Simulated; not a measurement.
# Which band structure is which?

WS₂ and WSe₂ in single layers of one structure, both calculated with the PBEsol functional. They differ in one element alone, S and Se, which stand in one column of the periodic table. Each panel has its zero at its own valence-band top.

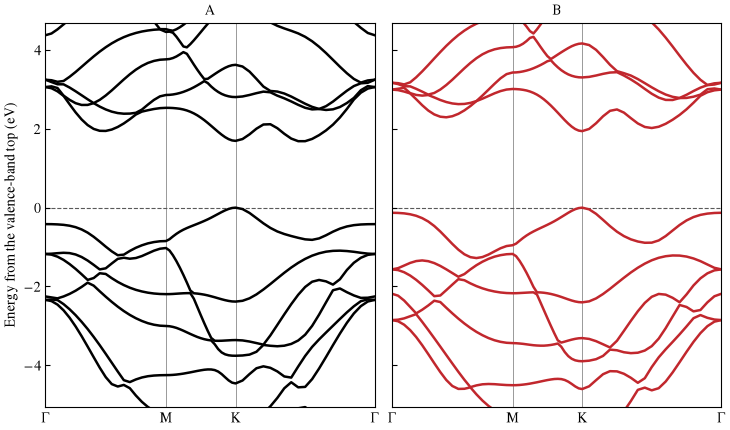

**Which panel shows which compound? The gap falls down the column in these runs.**

A is WSe₂ and B is WS₂.

```
compound  a (Å)  gap on the path (eV)           kind  valence top                               conduction bottom
     WS₂   3.14                  1.94         direct            K                                               K
    WSe₂   3.27                  1.69  nearly direct            K  between K and Γ (about 45 % of the way from K)
```

WS₂ is direct and WSe₂ is nearly direct. Spin–orbit coupling is left out, which matters most for the heaviest of them.

Wall times of the underlying runs (SCF, optical response and bands, PBEsol, 3 atoms, dense mesh 21×21×1), on shared hosts:

| formula | k-mesh | cutoff | hardware | wall time |
| --- | --- | --- | --- | --- |
| WS2 | 10×10×1 | 300 eV | 4 threads of Intel Xeon Platinum 8488C (Sapphire Rapids) | 14 s |
| WSe2 | 9×9×1 | 420 eV | 4 threads of AMD EPYC (Zen 3) | 76 s |
